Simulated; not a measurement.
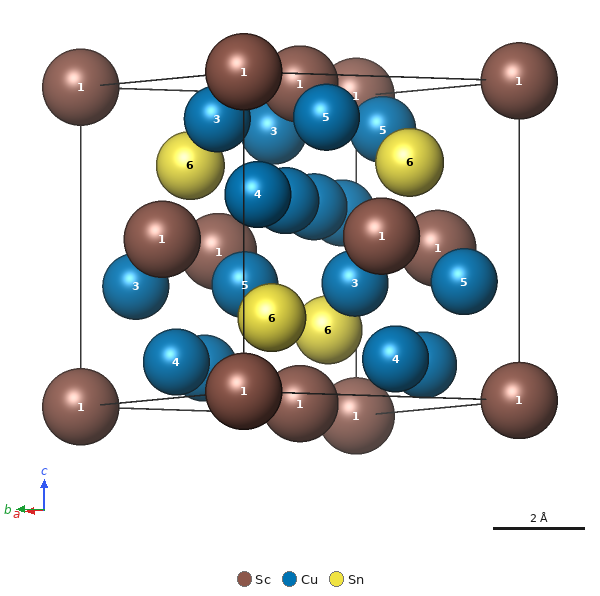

**Figure 1.** The input geometry (spheres-only view of the cell 4 times as large as that of the calculation, set on its symmetry axes, seen at an oblique angle; atoms are numbered from 1 in the order of the input).

## Geometry relaxation of ScCu4Sn (part 1 of 2)

System: ScCu4Sn (F-43m, 6 atoms in the cell).
Method: DFT, r2SCAN, PAW with the program's default frozen-core files, scalar-relativistic, no spin polarisation.

The structure derives from a Materials Project entry. It belongs to a series of runs on one base structure; here: product relaxed, PAW files. Figures and captions count atoms from 1; the log counts them from 0 in places.

The input
```yaml
crystal:
  lattice:
    - [0.0, 3.552438, 3.552438]
    - [3.552438, 0.0, 3.552438]
    - [3.552438, 3.552438, 0.0]
  atoms:
    - { symbol: Sc, position: [0.0, 0.0, 0.0] }
    - { symbol: Cu, position: [0.625562, 0.123314, 0.625562] }
    - { symbol: Cu, position: [0.625562, 0.625562, 0.123314] }
    - { symbol: Cu, position: [0.625562, 0.625562, 0.625562] }
    - { symbol: Cu, position: [0.123314, 0.625562, 0.625562] }
    - { symbol: Sn, position: [0.25, 0.25, 0.25] }
kpoints:
  mp_grid: { grid: [8, 8, 8] }
scf:
  occupations: { method: fermi_dirac, width: 0.05 }
hamiltonian:
  xc: r2scan
  pseudopotentials: { kind: paw }
output:
  forces: true
  stress: true
  eigenvalues: true
relax:
  f_tol: 0.005
  max_steps: 50
  cell: {}
```

Run as:
```bash
dft run input.yaml --threads 2 --pin off --max-ram 5120MiB --backend cpu --events-out ev --progress --plain --runs-dir out
```

Log
```
Engine: dft, x86_64-unknown-linux-gnu
Pseudopotentials: kind: paw
Pseudopotential: Sc, paw, valence charge 11, recommended cutoff 500 eV (meta_gga), Sc.paw
Pseudopotential: Cu, paw, valence charge 19, recommended cutoff 500 eV (meta_gga), Cu.paw
Pseudopotential: Sn, paw, valence charge 14, recommended cutoff 500 eV (meta_gga), Sn.paw
Functional definition: r2SCAN
  parameter k0 = 0.174
  parameter k1 = 0.065
  parameter a1 = 4.9479
  exchange = r2scan_x(k0 = k0, k1 = k1, a1 = a1)
  correlation = r2scan_c
Crystal: 6 atoms, lattice volume = 89.662 Å³
Basis set: ecut = 500 eV, 2229 PW (Γ), exchange–correlation on 160×160×160 points (64 copies of the dense FFT grid, shifted against one another)
Bands: 61, of which v1, the nominal top of the filled ones, is band 51 counted from 1 (50 counted from 0)
Symmetry: 24 space group operations
Space group: F-43m (ITA 216), of the structure as read, at distance tolerance 4.5e-5 Å
k-points: 29 of 512 (time reversal used)
Non-local potential: Sc, projectors of the file, l = 0: 3, l = 1: 2, l = 2: 3, l = 3: 1
Non-local potential: Cu, projectors of the file, l = 0: 3, l = 1: 2, l = 2: 3, l = 3: 1
Non-local potential: Sn, projectors of the file, l = 0: 2, l = 1: 2, l = 2: 2, l = 3: 2
PAW form: soft (Blöchl's): semilocal exchange-correlation on the pseudo side does not see the compensation charge
PAW frozen core: Sc, regenerated for the run's functional (the file was generated under x = pbe(κ = 0.804, μ = 0.2195149727645171), c = pbe(β = 0.06672455060314922))
PAW frozen core: Cu, regenerated for the run's functional (the file was generated under x = pbe(κ = 0.804, μ = 0.2195149727645171), c = pbe(β = 0.06672455060314922))
PAW frozen core: Sn, regenerated for the run's functional (the file was generated under x = pbe(κ = 0.804, μ = 0.2195149727645171), c = pbe(β = 0.06672455060314922))
PAW one-centre angular grid: Sc, 590 points (default); XC on 160 Gauss nodes
PAW one-centre angular grid: Cu, 590 points (default); XC on 160 Gauss nodes
PAW one-centre angular grid: Sn, 590 points (default); XC on 249 of its mesh's 2787 points in the sphere
Initial density: superposition of atomic densities (neutral atoms: chi_scale 0, normalization atom), corrected by the library's trained network
Initial wavefunctions: pseudopotential atomic-orbital guess
Functional: x = r2scan, c = r2scan; τ floored in thin density (d = 2e-4 eV/Å³)
SCF iter   1: F=—  HF=-34705.549499 eV  |F-HF|=—  |Δ(HF+E_count)|=         —  Δρ=3.90e-2  dr2=1.10e0  dr2_τ=8.43e-3  ethr=1.77e-3  ⟨swp⟩=5.9  Hψ=5703  notcnv=0  defer=11
preconditioner: auto → Kerker (q_TF=auto, 2.783 Å⁻¹)  [metal: Δε(μ)=0.026 eV  Ē_g=12.562 eV  σ=0.050 eV  W_gap=0.13  n_scr=26 (ndim 8)  ℏωp=32.1 eV  f_vac=0.000  D(μ)=4.10/eV (n_scr^D=26)]
SCF iter   2: F=—  HF=-34705.511765 eV  |F-HF|=—  |Δ(HF+E_count)|=   3.77e-2  Δρ=2.12e-2  dr2=1.86e-1  dr2_τ=9.24e-3  ethr=1.09e-3  ⟨swp⟩=2.0  Hψ=2975  notcnv=0  defer=59
SCF iter   3: F=—  HF=-34705.433395 eV  |F-HF|=—  |Δ(HF+E_count)|=   7.84e-2  Δρ=9.06e-3  dr2=8.37e-2  dr2_τ=3.12e-4  ethr=1.84e-4  ⟨swp⟩=2.0  Hψ=3283  notcnv=0  defer=59
SCF iter   4: F=—  HF=-34705.420486 eV  |F-HF|=—  |Δ(HF+E_count)|=   1.29e-2  Δρ=1.53e-3  dr2=2.26e-3  dr2_τ=1.66e-4  ethr=8.29e-5  ⟨swp⟩=2.0  Hψ=2246  notcnv=0  defer=58
SCF iter   5: F=—  HF=-34705.422068 eV  |F-HF|=—  |Δ(HF+E_count)|=   1.58e-3  Δρ=6.37e-4  dr2=8.40e-4  dr2_τ=5.62e-6  ethr=2.24e-6  ⟨swp⟩=2.0  Hψ=2935  notcnv=0  defer=58
SCF iter   6: F=—  HF=-34705.422136 eV  |F-HF|=—  |Δ(HF+E_count)|=   6.83e-5  Δρ=2.85e-4  dr2=6.33e-5  dr2_τ=1.28e-5  ethr=8.32e-7  ⟨swp⟩=2.0  Hψ=2430  notcnv=0  defer=58
SCF iter   7: F=—  HF=-34705.422166 eV  |F-HF|=—  |Δ(HF+E_count)|=   3.02e-5  Δρ=2.06e-4  dr2=5.05e-5  dr2_τ=4.29e-7  ethr=6.27e-8  ⟨swp⟩=2.0  Hψ=2743  notcnv=0  defer=58
SCF iter   8: F=—  HF=-34705.422165 eV  |F-HF|=—  |Δ(HF+E_count)|=   1.51e-6  Δρ=8.49e-5  dr2=9.23e-6  dr2_τ=4.09e-8  ethr=5.00e-8  ⟨swp⟩=1.2  Hψ=1723  notcnv=0  defer=58
SCF iter   9: F=—  HF=-34705.422164 eV  |F-HF|=—  |Δ(HF+E_count)|=   4.27e-7  Δρ=1.74e-5  dr2=3.62e-7  dr2_τ=2.08e-9  ethr=9.14e-9  ⟨swp⟩=1.4  Hψ=1743  notcnv=0  defer=58
SCF iter  10: F=-34705.422164 eV  HF=-34705.422164 eV  |F-HF|=4.58e-9  |Δ(HF+E_count)|=   4.37e-9  Δρ=2.63e-6  dr2=8.81e-9  dr2_τ=5.77e-11  ethr=9.90e-11  ⟨swp⟩=9.2  Hψ=6490  notcnv=0
SCF 1 converged in 10 iterations: F = -34705.422164 eV  dr2 = 8.81e-9
  greatest PAW one-centre occupation: 1.000 electrons in one spin orbital (limit 2), on the Cu atom at site 4 (counted from 0), in its partial waves of l = 0
relax step   1: F+E_penalty+E_count = -34705.42216417 eV  Δ(F+E_penalty+E_count) = +0.000e0 eV  max|allowed force component| = 9.335e-4 eV/Å  Δτ_max = 0.0000 Å  P = -3.088 GPa  Ω = 89.662 Å³  (10 SCF iters, dr2 threshold 1.00e-7 eV, accepted)
Crystal: 6 atoms, lattice volume = 87.374 Å³
Initial density: handed on by an earlier stage of this run
Initial wavefunctions: those handed on with the density
iter 1 solved again at ethr=1.01e-4 eV; its pass at ethr=3.10e-3 eV (dr2=1.02e-1 eV) is discarded
SCF iter   1: F=—  HF=-34705.402479 eV  |F-HF|=—  |Δ(HF+E_count)|=         —  Δρ=1.21e-2  dr2=1.02e-1  dr2_τ=3.61e-2  ethr=1.01e-4  ⟨swp⟩=2.0  Hψ=7231  notcnv=0
preconditioner: auto → Kerker (q_TF=auto, 2.795 Å⁻¹)  [metal: Δε(μ)=0.048 eV  Ē_g=12.374 eV  σ=0.050 eV  W_gap=0.23  n_scr=26 (ndim 8)  ℏωp=32.5 eV  f_vac=0.000  D(μ)=3.72/eV (n_scr^D=26)]
SCF iter   2: F=—  HF=-34705.458382 eV  |F-HF|=—  |Δ(HF+E_count)|=   5.59e-2  Δρ=9.36e-3  dr2=3.54e-2  dr2_τ=8.76e-4  ethr=1.01e-4  ⟨swp⟩=2.0  Hψ=2763  notcnv=0
SCF iter   3: F=—  HF=-34705.447224 eV  |F-HF|=—  |Δ(HF+E_count)|=   1.12e-2  Δρ=1.48e-3  dr2=3.73e-3  dr2_τ=9.44e-6  ethr=3.50e-5  ⟨swp⟩=2.0  Hψ=2979  notcnv=0  defer=58
SCF iter   4: F=—  HF=-34705.446882 eV  |F-HF|=—  |Δ(HF+E_count)|=   3.42e-4  Δρ=6.47e-4  dr2=2.93e-4  dr2_τ=1.66e-5  ethr=3.70e-6  ⟨swp⟩=2.0  Hψ=2302  notcnv=0  defer=58
SCF iter   5: F=—  HF=-34705.447201 eV  |F-HF|=—  |Δ(HF+E_count)|=   3.19e-4  Δρ=8.31e-4  dr2=3.11e-4  dr2_τ=4.95e-6  ethr=2.90e-7  ⟨swp⟩=2.0  Hψ=2727  notcnv=0  defer=58
SCF iter   6: F=—  HF=-34705.447215 eV  |F-HF|=—  |Δ(HF+E_count)|=   1.43e-5  Δρ=4.66e-4  dr2=1.16e-4  dr2_τ=6.56e-7  ethr=2.90e-7  ⟨swp⟩=2.0  Hψ=2428  notcnv=0  defer=58
SCF iter   7: F=—  HF=-34705.447198 eV  |F-HF|=—  |Δ(HF+E_count)|=   1.71e-5  Δρ=4.89e-5  dr2=5.24e-6  dr2_τ=5.45e-8  ethr=1.14e-7  ⟨swp⟩=2.0  Hψ=2391  notcnv=0  defer=58
SCF iter   8: F=-34705.447198 eV  HF=-34705.447198 eV  |F-HF|=2.58e-7  |Δ(HF+E_count)|=   4.74e-8  Δρ=2.19e-5  dr2=4.05e-7  dr2_τ=3.89e-9  ethr=5.94e-10  ⟨swp⟩=6.4  Hψ=7470  notcnv=0
SCF 2 converged in 8 iterations: F = -34705.447198 eV  dr2 = 4.05e-7
relax step   2: F+E_penalty+E_count = -34705.44719764 eV  Δ(F+E_penalty+E_count) = -2.503e-2 eV  max|allowed force component| = 3.331e-4 eV/Å  Δτ_max = 0.0007 Å  P = -0.184 GPa  Ω = 87.374 Å³  energy of the carried Pulay correction = +1.110e-3 eV  (8 SCF iters, dr2 threshold 6.00e-7 eV, accepted)
Crystal: 6 atoms, lattice volume = 87.232 Å³
iter 1 solved again at ethr=4.38e-7 eV; its pass at ethr=3.10e-3 eV (dr2=4.42e-4 eV) is discarded
SCF iter   1: F=—  HF=-34705.447175 eV  |F-HF|=—  |Δ(HF+E_count)|=         —  Δρ=7.86e-4  dr2=4.27e-4  dr2_τ=1.45e-4  ethr=4.38e-7  ⟨swp⟩=2.0  Hψ=6410  notcnv=0
preconditioner: auto → Kerker (q_TF=auto, 2.796 Å⁻¹)  [metal: Δε(μ)=0.041 eV  Ē_g=12.451 eV  σ=0.050 eV  W_gap=0.20  n_scr=26 (ndim 8)  ℏωp=32.5 eV  f_vac=0.000  D(μ)=3.80/eV (n_scr^D=26)]
SCF iter   2: F=—  HF=-34705.447409 eV  |F-HF|=—  |Δ(HF+E_count)|=   2.34e-4  Δρ=5.98e-4  dr2=1.44e-4  dr2_τ=3.50e-6  ethr=4.23e-7  ⟨swp⟩=2.0  Hψ=2448  notcnv=0
SCF iter   3: F=—  HF=-34705.447365 eV  |F-HF|=—  |Δ(HF+E_count)|=   4.36e-5  Δρ=9.54e-5  dr2=1.68e-5  dr2_τ=3.56e-8  ethr=1.42e-7  ⟨swp⟩=2.0  Hψ=2440  notcnv=0
SCF iter   4: F=—  HF=-34705.447342 eV  |F-HF|=—  |Δ(HF+E_count)|=   2.30e-5  Δρ=3.91e-5  dr2=1.39e-6  dr2_τ=8.10e-8  ethr=1.67e-8  ⟨swp⟩=2.0  Hψ=2353  notcnv=0
SCF iter   5: F=—  HF=-34705.447343 eV  |F-HF|=—  |Δ(HF+E_count)|=   1.20e-6  Δρ=5.57e-5  dr2=1.37e-6  dr2_τ=1.98e-8  ethr=1.38e-9  ⟨swp⟩=2.0  Hψ=2784  notcnv=0
SCF iter   6: F=—  HF=-34705.447343 eV  |F-HF|=—  |Δ(HF+E_count)|=   1.03e-7  Δρ=3.25e-5  dr2=5.56e-7  dr2_τ=3.50e-9  ethr=1.36e-9  ⟨swp⟩=2.0  Hψ=2461  notcnv=0
SCF iter   7: F=-34705.447343 eV  HF=-34705.447343 eV  |F-HF|=1.76e-8  |Δ(HF+E_count)|=   9.17e-8  Δρ=3.60e-6  dr2=2.88e-8  dr2_τ=2.36e-10  ethr=8.42e-11  ⟨swp⟩=3.0  Hψ=6483  notcnv=0
SCF 3 converged in 7 iterations: F = -34705.447343 eV  dr2 = 2.88e-8
relax step   3: F+E_penalty+E_count = -34705.44734337 eV  Δ(F+E_penalty+E_count) = -1.457e-4 eV  max|allowed force component| = 1.588e-4 eV/Å  Δτ_max = 0.0001 Å  P = +0.012 GPa  Ω = 87.232 Å³  energy of the carried Pulay correction = +1.180e-3 eV  (7 SCF iters, dr2 threshold 8.51e-8 eV, accepted)
Initial wavefunctions: pseudopotential atomic-orbital guess (no wavefunctions were taken with the density)
iter 1 solved again at ethr=3.32e-8 eV; its pass at ethr=3.10e-3 eV (dr2=3.35e-5 eV) is discarded
SCF iter   1: F=—  HF=-34705.446279 eV  |F-HF|=—  |Δ(HF+E_count)|=         —  Δρ=5.70e-5  dr2=6.20e-7  dr2_τ=2.20e-6  ethr=3.32e-8  ⟨swp⟩=4.0  Hψ=10936  notcnv=0
preconditioner: auto → Kerker (q_TF=auto, 2.796 Å⁻¹)  [metal: Δε(μ)=0.040 eV  Ē_g=12.455 eV  σ=0.050 eV  W_gap=0.20  n_scr=26 (ndim 8)  ℏωp=32.5 eV  f_vac=0.000  D(μ)=3.81/eV (n_scr^D=26)]
SCF iter   2: F=—  HF=-34705.446272 eV  |F-HF|=—  |Δ(HF+E_count)|=   6.85e-6  Δρ=7.84e-5  dr2=3.07e-6  dr2_τ=1.32e-7  ethr=6.14e-10  ⟨swp⟩=2.0  Hψ=3248  notcnv=0
SCF iter   3: F=—  HF=-34705.446273 eV  |F-HF|=—  |Δ(HF+E_count)|=   3.73e-7  Δρ=4.40e-5  dr2=8.88e-7  dr2_τ=5.65e-8  ethr=6.14e-10  ⟨swp⟩=2.0  Hψ=3252  notcnv=0
SCF iter   4: F=—  HF=-34705.446272 eV  |F-HF|=—  |Δ(HF+E_count)|=   4.19e-7  Δρ=5.08e-6  dr2=9.22e-9  dr2_τ=6.31e-10  ethr=6.14e-10  ⟨swp⟩=2.0  Hψ=3113  notcnv=0
SCF iter   5: F=—  HF=-34705.446272 eV  |F-HF|=—  |Δ(HF+E_count)|=   4.50e-8  Δρ=2.64e-6  dr2=2.31e-9  dr2_τ=2.83e-10  ethr=9.12e-12  ⟨swp⟩=2.0  Hψ=3256  notcnv=0
SCF iter   6: F=—  HF=-34705.446272 eV  |F-HF|=—  |Δ(HF+E_count)|=   1.62e-9  Δρ=7.60e-7  dr2=3.75e-10  dr2_τ=1.89e-11  ethr=2.29e-12  ⟨swp⟩=2.0  Hψ=2520  notcnv=0
SCF iter   7: F=—  HF=-34705.446272 eV  |F-HF|=—  |Δ(HF+E_count)|=  1.09e-10  Δρ=2.48e-7  dr2=9.92e-11  dr2_τ=1.91e-12  ethr=1.00e-12  ⟨swp⟩=2.4  Hψ=2782  notcnv=0
SCF iter   8: F=-34705.446272 eV  HF=-34705.446272 eV  |F-HF|=1.46e-11  |Δ(HF+E_count)|=  7.28e-12  Δρ=7.73e-8  dr2=1.15e-11  dr2_τ=3.23e-13  ethr=1.00e-12  ⟨swp⟩=3.8  Hψ=4893  notcnv=0
SCF 4 converged in 8 iterations: F = -34705.446272 eV  dr2 = 1.15e-11
relax step   4: F+E_penalty+E_count = -34705.44627249 eV  Δ(F+E_penalty+E_count) = +1.071e-3 eV  max|allowed force component| = 2.086e-4 eV/Å  Δτ_max = 0.0000 Å  P = -0.003 GPa  Ω = 87.232 Å³  stress off target by 3.13e-3 GPa  SCF on the basis re-selected at this cell (its energy is not comparable with the rows above)  (8 SCF iters)
```

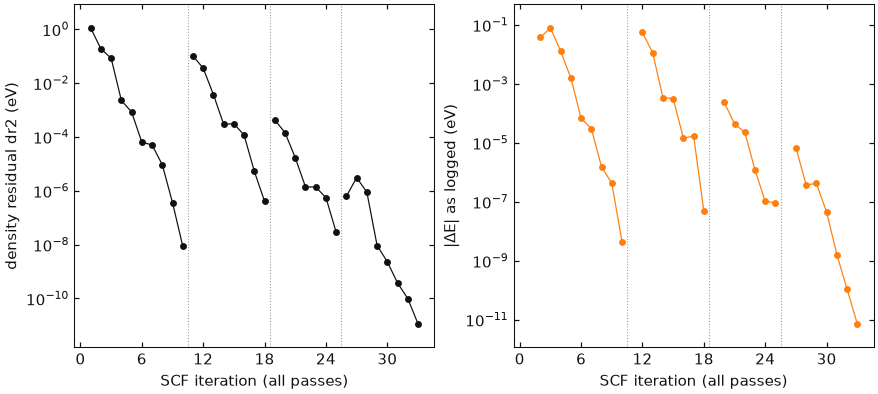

**Figure 2.** Convergence of the self-consistent field: density residual dr2 and size of the energy change against the SCF iteration. The dotted lines part the SCF passes of the relaxation: geometry steps, rejected trials and re-solves on a re-selected basis. The passes take 10, 8, 7 and 8 iterations.

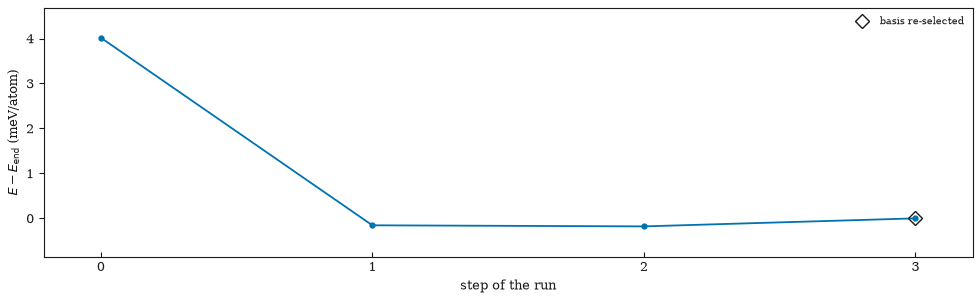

**Figure 3.** Progress of the relaxation, step by step (the first geometry is step 0 here and step 1 in the log).

Timing: the run behind this (6 atoms in its input) took 36 s on 2 threads of AMD EPYC 9R14 (Zen 4), with a peak memory of 0.78 GiB. The host was shared, and the program was a development build.
